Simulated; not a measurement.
# Te2Mo (P6_3/mmc): a many-body input that goes wrong, and its mend

What is wrong with this input for Te2Mo (P6_3/mmc)?

Main program and level: unnamed code; G0W0 on PBE, plane waves, PAW.

**1. Set-up**

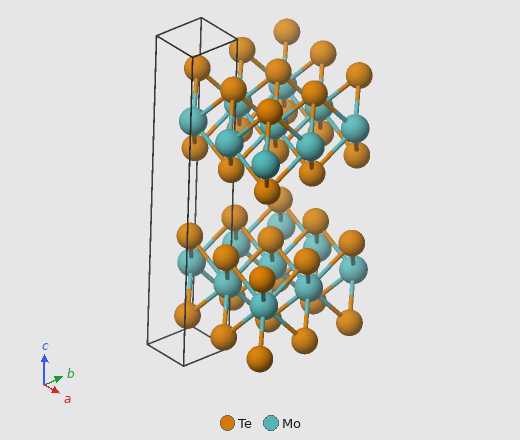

The starting structure, seen slightly off an axis (tellurium orange, molybdenum teal). 3×3×1 cells are drawn.

The cell and positions come from the Crystallography Open Database and are kept as given unless a step says otherwise. Spin-orbit coupling is left out unless a step names it. The default PAW set here is soft_2. Its files were made with PBE.

**2. First try**

Contents of input.yaml:

```yaml
crystal:
  lattice:
    - [3.5182, 0.0, 0.0]
    - [-1.7591, 3.0468505756, 0.0]
    - [0.0, 0.0, 13.9736]
  atoms:
    - { symbol: Te, position: [0.3333333333, 0.6666666667, 0.621] }
    - { symbol: Te, position: [0.6666666667, 0.3333333333, 0.121] }
    - { symbol: Te, position: [0.3333333333, 0.6666666667, 0.879] }
    - { symbol: Te, position: [0.6666666667, 0.3333333333, 0.379] }
    - { symbol: Mo, position: [0.3333333333, 0.6666666667, 0.25] }
    - { symbol: Mo, position: [0.6666666667, 0.3333333333, 0.75] }
kpoints:
  mp_grid: { grid: [6, 6, 2] }
hamiltonian:
  xc: pbe
scf:
  occupations: { method: fixed }
gw:
  n_empty_bands: 158
  ecut_chi: 60
  qp_bands: [v2, c2]
  qp_kpoints: band_edges
  screening: { model: contour_deformation }
  self_consistent: 50
```

The run is started by

```console
dft run input.yaml --threads 3 --pin off --max-ram 92160MiB --backend cuda --events-out ev --progress --plain --runs-dir out --devices 1 --max-vram 13GiB  # rebuilt from the run's record
```

Numbers of over 12 decimals in the logs are rounded to 6 here.

The log of the run:

```text
Error: YAML parse error: error: line 25 column 3: unknown field `self_consistent`, expected one of n_empty_bands, n_guard_bands, ecut_chi, ecutfock_ratio, q_mesh, qp_bands, qp_kpoints, plasmon_pole_fit_frequency, screening, pair_densities, static_remainder, bse
  --> <input>:25:3
   |
23 |   qp_kpoints: band_edges
24 |   screening: { model: contour_deformation }
25 |   self_consistent: 50
   |   ^ unknown field `self_consistent`, expected one of n_empty_bands, n_guard_bands, ecut_chi, ecutfock_ratio, q_mesh, qp_bands, qp_kpoints, plasmon_pole_fit_frequency, screening, pair_densities, static_remainder, bse
```

Elapsed: 0.05 s, on 3 threads of AMD EPYC 7R13 (Zen 3), shared host; peak memory 0.027 GiB.

**Diagnosis.**

The program refused the input before any cycle.

The program's message: “Error: YAML parse error: error: line 25 column 3: unknown field `self_consistent`, expected one of n_empty_bands, n_guard_bands, ecut_chi, ecutfock_ratio, q_mesh, qp_bands, qp_kpoints, plasmon_pole_fi …”

The fault: a keyword of another program. The key belongs to another code's input; here the screening cutoff is gw.ecut_chi and the count of bands gw.n_empty_bands.

**3. A better input**

Now the one-shot GW correction: screening in the RPA, then the self-energy of the levels asked for.

input.yaml: that of step 2 with these lines changed.

```diff
@@ -19,4 +19,4 @@
 gw:
-  n_empty_bands: 158
-  ecut_chi: 60
+  n_empty_bands: 170
+  ecut_chi: 63
   qp_bands: [v2, c2]
@@ -24,2 +24 @@
   screening: { model: contour_deformation }
-  self_consistent: 50
```

The log of the run:

```text
GPUs: using 1 of 1 available (devices: 1).
[...]
device memory: the entry about to start is reckoned to put 2.7 GiB on a device that reports 57.5 GiB free (of which the cap on the GPU budget leaves the run 13.0 GiB)
GPU FFT provider: cuFFT
GPU libraries: cuBLAS 13.8.2, cuFFT 12.4.0, cuSOLVER 12.3.4
Crystal: 6 atoms, lattice volume = 149.789 Å³
Basis set: ecut = 420 eV, 2909 PW (Γ)
Bands: 56, of which v1, the nominal top of the filled ones, is band 46 counted from 1 (45 counted from 0)
Symmetry: 24 space group operations
[...]
k-points: 14 of 72
[...]
GPU buffer pool allocated for 55296 grid points (all kernels)
GPU transforms: local potential and band sums: pruned to the plane-wave sphere, on 24×24×96
[...]
SCF iter   1: F=—  HF=-37833.381216 eV  |F-HF|=—  |Δ(HF+E_count)|=         —  Δρ=4.19e-3  dr2=8.71e-3  ethr=1.77e-3  ⟨swp⟩=5.0  Hψ=2460  notcnv=0  defer=95
[...]
0    45     12.1533   -16.2237     1.4800   -14.7039  0.7687    12.1136    12.1136  root
     0    46     12.4768   -18.8277     0.7042   -18.5220  0.7312    12.8735    12.8754  root
     0    47     15.3790   -12.6210    -3.6776   -16.8236  0.7335    15.9138    15.9039  root
     0    48     15.3790   -12.6210    -3.6776   -16.8236  0.7335    15.9138    15.9039  root
     1    45     12.3955   -18.2145     0.9029   -17.6124  0.7393    12.6951    12.6964  root
     1    46     12.3955   -18.2145     0.9029   -17.6124  0.7393    12.6951    12.6964  root
     1    47     15.4167   -12.5953    -3.7030   -16.8153  0.7312    15.9429    15.9337  root
     1    48     15.4167   -12.5953    -3.7030   -16.8153  0.7312    15.9429    15.9337  root
[...]
13    45     12.2673   -18.0639     0.5966   -17.8507  0.7232    12.6489    12.6508  root
    13    46     12.2673   -18.0639     0.5966   -17.8507  0.7232    12.6489    12.6508  root
    13    47     13.4563   -15.3359    -3.6104   -19.6408  0.7166    14.1640    14.1507  root
    13    48     13.4563   -15.3359    -3.6104   -19.6408  0.7166    14.1640    14.1507  root
[key lines of the parts left out:]
SCF converged after 7 iterations
Free energy (F): -37833.393800 eV
Fermi energy:    12.476785 eV
```

Run time: 18 s. Hardware: 1 × NVIDIA H100 80GB HBM3 (shared by 6 runs) with 3 threads; peak memory 1.3 GiB; 23 s of CPU time.

Numbers from this step:

| Quantity | Value |
| --- | --- |
| bands summed | 216 |
| RPA ε∞ on this mesh (eigenvalues) | 10.74, 20.16, 20.16 |
| plane waves in the screening matrix | 163 |
| q-points in the mesh | 72 |
| G0W0 gap on the mesh | 0.9466 eV |
| k of the valence top | 0, 0, 0 |
| k of the conduction bottom | 0.1667, 0.1667, 0 |
| starting gap on the mesh | 0.8260 eV |
| Z at the valence top | 0.7312 |
| Z at the conduction bottom | 0.7429 |
| least direct G0W0 gap on the computed points | 1.309 eV |

The gap on the mesh goes from 0.83 eV to 0.95 eV, a correction of +0.12 eV. Between the two edge states, bare exchange in place of the xc potential would open the gap by 4.04 eV, and correlation takes back 3.92 eV.

**4. Summary of results**

```yaml
first_try: refused after 0.05 s
better_run: G0W0 gap on the mesh 0.95 eV (6×6×2 mesh, 170 empty bands, screening to 63 eV)
```

What this shows: The second run differs in: empty bands, screening cutoff (eV) and self consistent. Bands and cutoff are finite, so the gap is not at the basis limit. The miss can reach some tenths of an eV and take either sign; the mesh is an error of its own. The 6×6×2 mesh is coarse for this cell (its supercell is 21 Å along the shortest edge). The RPA ε∞ on it, from the PBE start, is 10.74 and 20.16; such meshes misread the long-range screening, most where the gap is narrow. The many-body steps are scalar-relativistic: spin-orbit coupling is not in them.

[Paths, hosts, dates, memory and timing lines, banners, echoed tables and standing remarks are left out of the program output.]

[Logs are printed without paths, hosts, clocks, repeated set-up lines and the standing remarks that a program may print on its own settings, such as how far it seeks lower states.]

[Runs of the session that timed out or met a known fault of the program may be left out.]

[Cells called generated may have been cut or substituted from an entry of the Crystallography Open Database or the Materials Project.]

[Hosts, paths, dates, database ids (printed as entryN), source tags and the programs' standing remarks are cut or masked in the printed files.]
